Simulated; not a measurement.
# Pt_Al in AlN (P6_3mc), charge 0

Wanted: the geometry of Pt_Al at charge 0 in AlN (P6_3mc), and the states that it brings. We take a cell of 72 host atoms with 1 Al taken out and 1 Pt put in.

Method: plane-wave PAW DFT, r2SCAN; relaxation and single points of a defect supercell.

### Step 1. Starting point

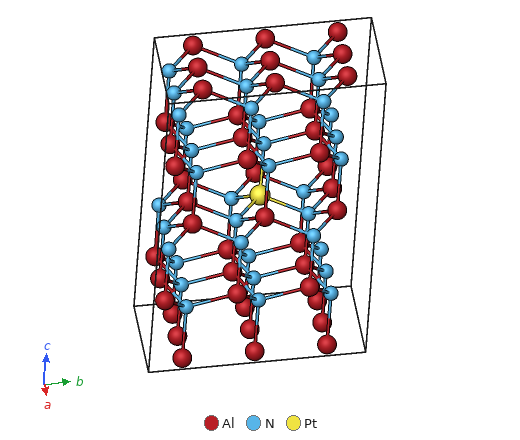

The starting structure, seen slightly off an axis (aluminium red, nitrogen blue, platinum yellow). Some periodic images of atoms are drawn too.

The cell holds 72 atoms: 35 Al, 36 N and 1 Pt. Its edges and angles: a = 9.320 Å, b = 9.320 Å, c = 9.956 Å, α = 90.0°, β = 90.0°, γ = 120.0°. It derives from AlN (space group P6_3mc). Nearest the centre at fractional (0.444, 0.556, 0.500): Pt34 at 0.00 Å, N11 at 1.89 Å, N43 at 1.89 Å, N35 at 1.89 Å, N40 at 1.90 Å, Al9 at 3.07 Å, Al13 at 3.07 Å, Al41 at 3.07 Å.

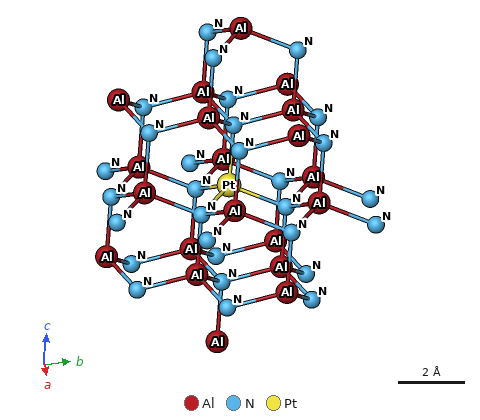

The atoms within 5 Å of the centre.

Structure file:

```xyz
72
Lattice="9.3196 0.0000 0.0000 -4.6598 8.0710 0.0000 0.0000 0.0000 9.9565" Properties=species:S:1:pos:R:3 pbc="T T T"
Al    1.5533    0.8968    2.4852
Al    0.0000    1.7936    4.9743
N     1.5533    0.8968    4.3848
N     0.0000    1.7936    1.8957
Al    1.5533    0.8968    7.4634
Al    0.0000    1.7936    9.9525
N     1.5533    0.8968    9.3631
N     0.0000    1.7936    6.8739
Al    0.0000    3.5871    2.4852
Al   -1.5533    4.4839    4.9743
N     0.0000    3.5871    4.3848
N    -1.5533    4.4839    1.8957
Al    0.0000    3.5871    7.4634
Al   -1.5533    4.4839    9.9525
N     0.0000    3.5871    9.3631
N    -1.5533    4.4839    6.8739
Al   -1.5533    6.2774    2.4852
Al   -3.1065    7.1742    4.9743
N    -1.5533    6.2774    4.3848
N    -3.1065    7.1742    1.8957
Al   -1.5533    6.2774    7.4634
Al   -3.1065    7.1742    9.9525
N    -1.5533    6.2774    9.3631
N    -3.1065    7.1742    6.8739
Al    4.6598    0.8968    2.4852
Al    3.1065    1.7936    4.9743
N     4.6598    0.8968    4.3848
N     3.1065    1.7936    1.8957
Al    4.6598    0.8968    7.4634
Al    3.1065    1.7936    9.9525
N     4.6598    0.8968    9.3631
N     3.1065    1.7936    6.8739
Al    3.1065    3.5871    2.4852
Pt    1.5533    4.4839    4.9743
N     3.1065    3.5871    4.3848
N     1.5533    4.4839    1.8957
Al    3.1065    3.5871    7.4634
Al    1.5533    4.4839    9.9525
N     3.1065    3.5871    9.3631
N     1.5533    4.4839    6.8739
Al    1.5533    6.2774    2.4852
Al    0.0000    7.1742    4.9743
N     1.5533    6.2774    4.3848
N     0.0000    7.1742    1.8957
Al    1.5533    6.2774    7.4634
Al    0.0000    7.1742    9.9525
N     1.5533    6.2774    9.3631
N     0.0000    7.1742    6.8739
Al    7.7663    0.8968    2.4852
Al    6.2130    1.7936    4.9743
N     7.7663    0.8968    4.3848
N     6.2130    1.7936    1.8957
Al    7.7663    0.8968    7.4634
Al    6.2130    1.7936    9.9525
N     7.7663    0.8968    9.3631
N     6.2130    1.7936    6.8739
Al    6.2130    3.5871    2.4852
Al    4.6598    4.4839    4.9743
N     6.2130    3.5871    4.3848
N     4.6598    4.4839    1.8957
Al    6.2130    3.5871    7.4634
Al    4.6598    4.4839    9.9525
N     6.2130    3.5871    9.3631
N     4.6598    4.4839    6.8739
Al    4.6598    6.2774    2.4852
Al    3.1065    7.1742    4.9743
N     4.6598    6.2774    4.3848
N     3.1065    7.1742    1.8957
Al    4.6598    6.2774    7.4634
Al    3.1065    7.1742    9.9525
N     4.6598    6.2774    9.3631
N     3.1065    7.1742    6.8739
```

The host's dielectric constants go in as inputs: (4.49, 4.49, 4.72) for the electrons alone, (8.15, 8.15, 9.65) with the ions, computed on the host (DFPT, PBEsol, on the r2SCAN cell), and a cell off the functional's own equilibrium shifts the ionic part.

The cell's shortest repeat is 9.3 Å.

Spin is on, and the cell's moment is fixed at 1 μB.

### Step 2. Geometry, r2SCAN

Random displacements of about 0.05 Å break the site symmetry at the start, so that the relaxation can reach a distorted minimum if there is one. Forces are taken at one point at (¼, ¼, ¼). The electron count is odd, so at least one spin is unpaired; this run locks the moment at 1 μB.

q0_M1.relax/input.yaml reads:

```yaml
crystal:
  lattice:
    - [3.10652185, 3.0e-08, 0.0]
    - [-1.55326095, 2.69032682, 0.0]
    - [0.0, 0.0, 4.97823886]
  atoms:
    - { symbol: Al, position: [0.66666667, 0.33333333, 0.49920333] }
    - { symbol: Al, position: [0.33333333, 0.66666667, 0.99920333] }
    - { symbol: "N", position: [0.66666667, 0.33333333, 0.88079667] }
    - { symbol: "N", position: [0.33333333, 0.66666667, 0.38079667] }
  supercell: [3, 3, 2]
  defects: [{ substitution: { at: 33, symbol: Pt } }]
basis:
  ecutwfc: 500
  xc_grid: 2
hamiltonian:
  xc: r2scan
  pseudopotentials: { kind: paw, paw: { folder: soft_1 } }
kpoints:
  mp_grid: { grid: [1, 1, 1], shift: [0.25, 0.25, 0.25] }
magnetization:
  spin_polarized: true
  initial_magnetization: 1
  spin_locking: { lock_magnetization: hard }
scf:
  occupations: { method: fixed }
  max_iter: 100
output:
  forces: true
  charged_corrections: { epsilon: [4.49, 4.49, 4.72], static_epsilon: [8.15, 8.15, 9.65] }
relax:
  f_tol: 0.02
  max_steps: 80
  random_displacement: { amplitude: 0.05, seed: 7478 }
checkpoint:
  write: "../q0_M1.relax.run"
  compress: false
  write_wavefunctions: true
  write_every: 100000
```

Launch:

```bash
$ dft run input.yaml --threads 4 --pin off --max-ram 7536MiB --backend cpu --events-out ev --progress --plain --runs-dir out
```

Numbers of over 12 decimals in the logs are rounded to 6 here.

What it wrote:

```text
[... repeated set-up lines and file paths are left out, and long positions are rounded to six places ...]
Warning: This run holds its total moment fixed (magnetization.spin_locking.lock_magnetization: hard) and mixes its density by anderson or broyden (scf.mixing.algorithm, typed or taken by auto). [...]
Engine: dft, aarch64-unknown-linux-gnu
Pseudopotentials: kind: paw
Pseudopotential: Al, paw, valence charge 3, recommended cutoff 500 eV (meta_gga), soft_1/Al.paw
Pseudopotential: N, paw, valence charge 5, recommended cutoff 500 eV (meta_gga), soft_1/N.paw
Pseudopotential: Pt, paw, valence charge 18, recommended cutoff 500 eV (meta_gga), soft_1/Pt.paw
Functional definition: r2SCAN
  parameter k0 = 0.174
  parameter k1 = 0.065
  parameter a1 = 4.9479
  exchange = r2scan_x(k0 = k0, k1 = k1, a1 = a1)
  correlation = r2scan_c
Crystal: 72 atoms, lattice volume = 748.907 Å³
Basis set: ecut = 500 eV, 18913 PW (Γ), exchange–correlation on 144×144×150 points (8 copies of the dense FFT grid, shifted against one another)
Bands: 224, of which v1, the nominal top of the filled ones, is band 152 counted from 1 (151 counted from 0)
Symmetry: 1 space group operations
k-points: 1
Non-local potential: Al, projectors of the file, l = 0: 2, l = 1: 2, l = 2: 1
Non-local potential: N, projectors of the file, l = 0: 2, l = 1: 2, l = 2: 1
Non-local potential: Pt, projectors of the file, l = 0: 3, l = 1: 2, l = 2: 2, l = 3: 1
PAW form: soft (Blöchl's): semilocal exchange-correlation on the pseudo side does not see the compensation charge
PAW frozen core: Al, regenerated for the run's functional (the file was generated under x = pbe(κ = 0.804, μ = 0.219515), c = pbe(β = 0.066725))
PAW frozen core: N, regenerated for the run's functional (the file was generated under x = pbe(κ = 0.804, μ = 0.219515), c = pbe(β = 0.066725))
PAW frozen core: Pt, regenerated for the run's functional (the file was generated under x = pbe(κ = 0.804, μ = 0.219515), c = pbe(β = 0.066725))
PAW one-centre angular grid: Al, 302 points (default); XC on 160 Gauss nodes
PAW one-centre angular grid: N, 302 points (default); XC on 160 Gauss nodes
PAW one-centre angular grid: Pt, 590 points (default); XC on 160 Gauss nodes
Initial density: superposition of atomic densities (chi_scale 0.1, normalization cell, long waves kept (reshape's long-wave potential 0.04 eV rms))
Starting moments: Σ|m| = 1 μB on 72 of 72 sites
Initial wavefunctions: pseudopotential atomic-orbital guess
Functional: x = r2scan, c = r2scan; τ floored in thin density (d = 2e-4 eV/Å³)
SCF iter   1: F=—  HF=-45449.351642 eV  |F-HF|=—  |Δ(HF+E_count)|=         —  Δρ=6.94e-2 (↑6.75e-2 ↓6.94e-2)  dr2=1.72e2  dr2_τ=5.00e0  dr2_m=2.37e-1  M=1.000 μB ∫|m|=1.011 μB  β_m=1.20  ethr=3.10e-3  ⟨swp⟩=6.0  Hψ=1678  notcnv=0  defer=140
preconditioner: auto → Resta (q_TF=auto, 2.346 Å⁻¹)  ε∞=3.4  [insulator: Δε(μ)=0.113 eV  Ē_g=15.054 eV  n_scr=162 (ndim 8)  ℏωp=23.3 eV  f_vac=0.000  ε∞_Penn≈3.4]
spin=Collinear: Resta preconditioning applied to the charge; magnetization (m = ρ↑ − ρ↓) channel mixes plain (no charge-response kernel on spin).
SCF iter   2: F=—  HF=-45415.793536 eV  |F-HF|=—  |Δ(HF+E_count)|=    3.36e1  Δρ=3.54e-2 (↑3.54e-2 ↓3.51e-2)  dr2=4.49e1  dr2_τ=4.46e-1  dr2_m=1.31e-2  M=1.000 μB ∫|m|=1.175 μB  β_m=1.20  ethr=3.10e-3  ⟨swp⟩=3.0  Hψ=771  notcnv=0  defer=141  κ⁻¹=1.0e0(r=1)
SCF iter   3: F=—  HF=-45411.473278 eV  |F-HF|=—  |Δ(HF+E_count)|=    4.32e0  Δρ=1.82e-2 (↑1.82e-2 ↓1.80e-2)  dr2=6.27e0  dr2_τ=6.77e-2  dr2_m=5.15e-2  M=1.000 μB ∫|m|=1.718 μB  β_m=1.20  ethr=3.10e-3  ⟨swp⟩=2.0  Hψ=757  notcnv=0  defer=139  κ⁻¹=6.5e-2(r=2)
SCF iter   4: F=—  HF=-45412.213626 eV  |F-HF|=—  |Δ(HF+E_count)|=   7.40e-1  Δρ=1.21e-2 (↑1.21e-2 ↓1.19e-2)  dr2=2.21e0  dr2_τ=3.20e-2  dr2_m=4.70e-3  M=1.000 μB ∫|m|=2.172 μB  β_m=1.20  ethr=2.07e-3  ⟨swp⟩=2.0  Hψ=469  notcnv=0  defer=141  κ⁻¹=8.6e-3(r=3)
SCF iter   5: F=—  HF=-45412.367244 eV  |F-HF|=—  |Δ(HF+E_count)|=   1.54e-1  Δρ=4.20e-3 (↑3.95e-3 ↓4.20e-3)  dr2=2.40e-1  dr2_τ=9.15e-3  dr2_m=1.36e-2  M=1.000 μB ∫|m|=2.325 μB  β_m=1.20  ethr=7.30e-4  ⟨swp⟩=2.0  Hψ=471  notcnv=0  defer=140  κ⁻¹=2.0e-3(r=4)
SCF iter   6: F=—  HF=-45412.439610 eV  |F-HF|=—  |Δ(HF+E_count)|=   7.24e-2  Δρ=1.26e-3 (↑1.26e-3 ↓1.18e-3)  dr2=2.64e-2  dr2_τ=7.55e-4  dr2_m=5.91e-4  M=1.000 μB ∫|m|=2.224 μB  β_m=1.20  ethr=7.92e-5  ⟨swp⟩=3.0  Hψ=698  notcnv=0  defer=141  κ⁻¹=6.1e-4(r=5)
SCF iter   7: F=—  HF=-45412.447307 eV  |F-HF|=—  |Δ(HF+E_count)|=   7.70e-3  Δρ=7.28e-4 (↑7.28e-4 ↓7.16e-4)  dr2=7.36e-3  dr2_τ=1.63e-4  dr2_m=1.37e-4  M=1.000 μB ∫|m|=2.226 μB  β_m=1.20  ethr=8.70e-6  ⟨swp⟩=2.0  Hψ=542  notcnv=0  defer=141  κ⁻¹=5.4e-5(r=6)
SCF iter   8: F=—  HF=-45412.448009 eV  |F-HF|=—  |Δ(HF+E_count)|=   7.01e-4  Δρ=3.66e-4 (↑3.66e-4 ↓3.60e-4)  dr2=2.02e-3  dr2_τ=3.63e-5  dr2_m=1.24e-5  M=1.000 μB ∫|m|=2.216 μB  β_m=1.20  ethr=2.43e-6  ⟨swp⟩=2.0  Hψ=619  notcnv=0  defer=141  κ⁻¹=1.1e-5(r=7)
SCF iter   9: F=—  HF=-45412.448523 eV  |F-HF|=—  |Δ(HF+E_count)|=   5.14e-4  Δρ=1.18e-4 (↑1.13e-4 ↓1.18e-4)  dr2=2.59e-4  dr2_τ=5.75e-6  dr2_m=9.44e-6  M=1.000 μB ∫|m|=2.215 μB  β_m=1.20  ethr=6.66e-7  ⟨swp⟩=2.0  Hψ=619  notcnv=0  defer=141  κ⁻¹=2.1e-6(r=8)
SCF iter  10: F=—  HF=-45412.448625 eV  |F-HF|=—  |Δ(HF+E_count)|=   1.02e-4  Δρ=6.27e-5 (↑6.27e-5 ↓5.58e-5)  dr2=6.13e-5  dr2_τ=9.74e-7  dr2_m=2.85e-6  M=1.000 μB ∫|m|=2.217 μB  β_m=1.20  ethr=8.53e-8  ⟨swp⟩=2.0  Hψ=615  notcnv=0  defer=141  κ⁻¹=9.8e-7(r=8)
SCF iter  11: F=—  HF=-45412.448637 eV  |F-HF|=—  |Δ(HF+E_count)|=   1.22e-5  Δρ=3.04e-5 (↑3.04e-5 ↓2.45e-5)  dr2=1.38e-5  dr2_τ=2.32e-7  dr2_m=3.91e-7  M=1.000 μB ∫|m|=2.218 μB  β_m=1.20  ethr=2.02e-8  ⟨swp⟩=2.0  Hψ=615  notcnv=0  defer=141  κ⁻¹=3.2e-6(r=8)
SCF iter  12: F=-45412.448636 eV  HF=-45412.448635 eV  |F-HF|=1.15e-6  |Δ(HF+E_count)|=   2.54e-6  Δρ=1.27e-5 (↑1.22e-5 ↓1.27e-5)  dr2=2.18e-6  dr2_τ=4.67e-8  dr2_m=3.99e-8  M=1.000 μB ∫|m|=2.218 μB  ethr=3.30e-9  ⟨swp⟩=4.0  Hψ=1069  notcnv=0
SCF 1 converged in 12 iterations: F = -45412.448636 eV  dr2 = 2.18e-6
  greatest PAW one-centre occupation: 1.000 electrons in one spin orbital (limit 2), on the Pt atom at site 33 (counted from 0), in its partial waves of l = 0
relax step   1: F+E_penalty+E_count = -45412.44863577 eV  Δ(F+E_penalty+E_count) = +0.000e0 eV  max|allowed force component| = 5.712e0 eV/Å  Δτ_max = 0.0000 Å  (12 SCF iters, dr2 threshold 1.00e-5 eV, accepted)
[... the SCF cycles and remarks between the steps are left out from here to the last step ...]
[...]
SCF iter   1: F=—  HF=-45416.127033 eV  |F-HF|=—  |Δ(HF+E_count)|=         —  Δρ=3.20e-4 (↑2.77e-4 ↓3.20e-4)  dr2=8.82e-4  dr2_τ=2.39e-3  dr2_m=2.34e-4  M=1.000 μB ∫|m|=2.235 μB  β_m=1.20  ethr=2.69e-6  ⟨swp⟩=5.0  Hψ=873  notcnv=0  defer=141
SCF iter   2: F=—  HF=-45416.130397 eV  |F-HF|=—  |Δ(HF+E_count)|=   3.36e-3  Δρ=1.90e-4 (↑1.90e-4 ↓1.67e-4)  dr2=4.45e-4  dr2_τ=6.60e-6  dr2_m=8.69e-6  M=1.000 μB ∫|m|=2.233 μB  β_m=1.20  ethr=2.91e-7  ⟨swp⟩=2.0  Hψ=771  notcnv=0  defer=138  κ⁻¹=1.0e0(r=1)
SCF iter   3: F=—  HF=-45416.130363 eV  |F-HF|=—  |Δ(HF+E_count)|=   3.33e-5  Δρ=1.27e-4 (↑1.27e-4 ↓1.19e-4)  dr2=2.11e-4  dr2_τ=2.99e-6  dr2_m=1.90e-6  M=1.000 μB ∫|m|=2.232 μB  β_m=1.20  ethr=1.47e-7  ⟨swp⟩=2.0  Hψ=465  notcnv=0  defer=136  κ⁻¹=2.0e-2(r=2)
SCF iter   4: F=—  HF=-45416.130378 eV  |F-HF|=—  |Δ(HF+E_count)|=   1.48e-5  Δρ=3.69e-5 (↑3.69e-5 ↓3.59e-5)  dr2=1.69e-5  dr2_τ=3.95e-7  dr2_m=4.34e-7  M=1.000 μB ∫|m|=2.232 μB  β_m=1.20  ethr=6.95e-8  ⟨swp⟩=2.0  Hψ=615  notcnv=0  defer=136  κ⁻¹=2.6e-3(r=3)
SCF iter   5: F=—  HF=-45416.129833 eV  |F-HF|=—  |Δ(HF+E_count)|=   5.46e-4  Δρ=2.06e-5 (↑2.06e-5 ↓1.95e-5)  dr2=5.16e-6  dr2_τ=8.37e-8  dr2_m=5.34e-8  M=1.000 μB ∫|m|=2.232 μB  β_m=1.20  ethr=5.56e-9  ⟨swp⟩=2.0  Hψ=615  notcnv=0  defer=136  κ⁻¹=9.0e-4(r=4)
SCF iter   6: F=—  HF=-45416.129835 eV  |F-HF|=—  |Δ(HF+E_count)|=   2.51e-6  Δρ=8.66e-6 (↑8.66e-6 ↓8.41e-6)  dr2=1.02e-6  dr2_τ=1.85e-8  dr2_m=4.40e-8  M=1.000 μB ∫|m|=2.232 μB  β_m=1.20  ethr=1.70e-9  ⟨swp⟩=2.0  Hψ=615  notcnv=0  defer=136  κ⁻¹=2.2e-4(r=5)
SCF iter   7: F=—  HF=-45416.129836 eV  |F-HF|=—  |Δ(HF+E_count)|=   6.94e-7  Δρ=3.62e-6 (↑3.62e-6 ↓3.34e-6)  dr2=1.48e-7  dr2_τ=4.24e-9  dr2_m=1.47e-8  M=1.000 μB ∫|m|=2.232 μB  β_m=1.20  ethr=3.37e-10  ⟨swp⟩=2.0  Hψ=615  notcnv=0  defer=136  κ⁻¹=5.7e-5(r=6)
SCF iter   8: F=—  HF=-45416.129836 eV  |F-HF|=—  |Δ(HF+E_count)|=   9.25e-8  Δρ=2.36e-6 (↑2.36e-6 ↓2.12e-6)  dr2=6.08e-8  dr2_τ=1.29e-9  dr2_m=3.78e-9  M=1.000 μB ∫|m|=2.232 μB  β_m=1.20  ethr=3.30e-11  ⟨swp⟩=4.0  Hψ=1065  notcnv=0  κ⁻¹=7.4e-6(r=7)
SCF iter   9: F=-45416.129836 eV  HF=-45416.129836 eV  |F-HF|=1.67e-8  |Δ(HF+E_count)|=   3.33e-8  Δρ=1.17e-6 (↑1.17e-6 ↓1.13e-6)  dr2=1.64e-8  dr2_τ=3.50e-10  dr2_m=3.92e-10  M=1.000 μB ∫|m|=2.232 μB  ethr=2.01e-11  ⟨swp⟩=3.0  Hψ=1062  notcnv=0
SCF 7 converged in 9 iterations: F = -45416.129836 eV  dr2 = 1.64e-8
relax step   7: F+E_penalty+E_count = -45416.12983593 eV  Δ(F+E_penalty+E_count) = -3.659e-4 eV  max|allowed force component| = 1.537e-2 eV/Å  Δτ_max = 0.0069 Å  (9 SCF iters, accepted)
NSCF: frozen V_eff on 1 k-points
the band table was solved once a step of the walk had ended and its energy, with any forces and stress, was formed, with the checks that follow a solve (2380 applications of the Hamiltonian). They found nothing against the state; [...]
iter 1 solved again at ethr=5.41e-12 eV; its pass at ethr=3.10e-3 eV (dr2=1.64e-8 eV) is discarded
SCF iter   1: F=—  HF=-45416.129836 eV  |F-HF|=—  |Δ(HF+E_count)|=         —  Δρ=1.17e-6 (↑1.17e-6 ↓1.13e-6)  dr2=1.64e-8  dr2_τ=3.50e-10  dr2_m=3.93e-10  M=1.000 μB ∫|m|=2.232 μB  β_m=1.20  ethr=5.41e-12  ⟨swp⟩=1.0  Hψ=1246  notcnv=0
SCF iter   2: F=-45416.129836 eV  HF=-45416.129836 eV  |F-HF|=1.01e-8  |Δ(HF+E_count)|=   8.75e-9  Δρ=8.47e-7 (↑8.47e-7 ↓8.25e-7)  dr2=9.05e-9  dr2_τ=1.60e-10  dr2_m=1.04e-10  M=1.000 μB ∫|m|=2.232 μB  ethr=5.41e-12  ⟨swp⟩=2.5  Hψ=760  notcnv=0
SCF 8 converged in 2 iterations: F = -45416.129836 eV  dr2 = 9.05e-9
NSCF: frozen V_eff on 1 k-points
the band table was solved once a step of the walk had ended and its energy, with any forces and stress, was formed, with the checks that follow a solve (1591 applications of the Hamiltonian). They found nothing against the state; [...]
SCF converged after 2 iterations
Stability not checked: this state was not tested for a lower state beside it, because the mixer in use, unlike msr1, does not test its closes by its own steps (another_mixer; see scf.mixing.algorithm and scf.lower_state_search)
Magnetization: 1.0000 μB (152.0000 up, 151.0000 down)
Absolute magnetization: 2.2745 μB (∫|ρ↑−ρ↓|, with the PAW one-centre terms)
Spin contamination: 0.8606 ħ² per cell (⟨S²⟩ above its minimum at these occupations)
Per-site moments (μB) at R_I (Å): [(4.2159517442465754e-5, 0.776522), (0.00222344, 0.759696), (0.00223264, 0.777007), [... 69 left out ...]
Free energy (F): -45416.129836 eV
Harris-Foulkes:  -45416.129836 eV  (|F-HF|=1.01e-8)
Internal energy: -45416.129836 eV  (E = F + TS)
E sigma→0 (E₀):  -45416.129836 eV
Fermi energy:    8.553546 (↑ 8.553546, ↓ 8.505057) eV
--- Per-component energies (eV) ---
  E_band       = 73.645627
  E_kinetic    = 6256.537724
  E_local      = -10921.099516  (includes V_loc(G=0)·N_el)
  E_nonlocal   = 1770.620629
  E_hartree    = 4224.644882
  E_xc         = -3651.657661
  E_vxc        = -4512.158744  (∫ρ·V_xc dr)
  E_paw        = -30815.207757  (= ΣΔE_a)
  E_vpaw       = -1214.481735  (= ΣTr[D̂ρ^β])
  E_aug_tail   = 0.001031  (compensation charges beyond the density's cutoff)
  E_vtau       = 244.936473  (kinetic-family band-sum trace: ∫τ·v_τ [+ j·A + Jᵃ·Aᵃ] dr)
  E_ewald      = -12276.569434
  E_core_change = -3.399733  (= ΣΔE_core)
  E_smearing   = -0.000000  (= −TS)
  E_closure    = -0.000000  (closes the sum)
  Σ components = -45416.129836   (vs F -45416.129836, Δ=0.00e0)
--- Forces (eV/Å), atoms counted from 1 ---
  atom   1  Al    -0.00036693     0.00075776    -0.00030274
  atom   2  Al     0.00250584     0.00048807     0.00263210
  [... 6 atoms left out ...]
  atom   9  Al    -0.00212721     0.00136870     0.00253090
  [... 1 atom left out ...]
  atom  11  N     -0.01535735     0.00292109    -0.00317565
  [... 1 atom left out ...]
  atom  13  Al     0.00155632    -0.00072416     0.00124193
  [... 20 atoms left out ...]
  atom  34  Pt     0.00514104    -0.00902283    -0.00101902
  atom  35  N      0.00990378     0.00450901     0.00252476
  [... 1 atom left out ...]
  atom  37  Al     0.00079181    -0.00046606     0.00326402
  [... 2 atoms left out ...]
  atom  40  N     -0.00012045     0.00101011    -0.00514464
  atom  41  Al    -0.00159495     0.00395155    -0.00069580
  [... 1 atom left out ...]
  atom  43  N     -0.00204656    -0.00063986     0.00245126
  [... 1 atom left out ...]
  atom  45  Al     0.00130049     0.00020003    -0.00293820
  [... 27 atoms left out ...]
  max |Σ_I F_I| component: 9.31e-3 eV/Å
--- Band table (eV) ---
  k-point 0 ↑: bands = ["-92.3044", "-46.0989", "-45.9649", "-45.6435", [... 216 left out ...] "18.1090", "18.1613", "18.2558", "18.3176"]
  k-point 0 ↓: bands = ["-91.9779", "-45.6944", "-45.6106", "-45.2036", [... 216 left out ...] "18.1297", "18.1863", "18.2749", "18.3528"]
--- Relaxed structure (7 steps of the walk, 7 accepted, 0 SCFs on fresh bases) ---
  F+E_penalty+E_count = -45416.12983593 eV   max|allowed force component| = 1.537e-2 eV/Å
  atoms:
    - { symbol: Al, position: [0.222683, 0.111685, 0.249223] }
    - { symbol: Al, position: [0.108589, 0.218831, 0.500624] }
    [... 6 atoms left out ...]
    - { symbol: Al, position: [0.219834, 0.443317, 0.246404] }
    [... 1 atom left out ...]
    - { symbol: N, position: [0.197640, 0.431112, 0.434689] }
    [... 1 atom left out ...]
    - { symbol: Al, position: [0.216569, 0.442238, 0.753147] }
    [... 20 atoms left out ...]
    - { symbol: Pt, position: [0.443821, 0.559009, 0.503669] }
    - { symbol: N, position: [0.567228, 0.435765, 0.431881] }
    [... 1 atom left out ...]
    - { symbol: Al, position: [0.556818, 0.443510, 0.752204] }
    [... 2 atoms left out ...]
    - { symbol: N, position: [0.442134, 0.555664, 0.710265] }
    - { symbol: Al, position: [0.558396, 0.781572, 0.245374] }
    [... 1 atom left out ...]
    - { symbol: N, position: [0.571087, 0.803880, 0.432570] }
    [... 1 atom left out ...]
    - { symbol: Al, position: [0.557409, 0.782424, 0.752528] }
    [... 27 atoms left out ...]
```

Run time: 3.8 min. Hardware: 4 threads of Arm Neoverse V1, shared host; peak memory 2.8 GiB; 15 min of CPU time.

(Part 1 of 2 ends here.)

[Logs are printed without paths, hosts, clocks, repeated set-up lines and the standing remarks that a program may print on its own settings, such as how far it seeks lower states.]

[Hosts, paths, dates, database ids (printed as entryN), source tags and the programs' standing remarks are cut or masked in the printed files.]

[A defect's name tells the site on which it was built; relaxed atoms can leave that site.]

[For some hosts the program warned that the k-mesh of the response run may be too coarse for force constants and the static dielectric constant; such warnings are not shown here.]
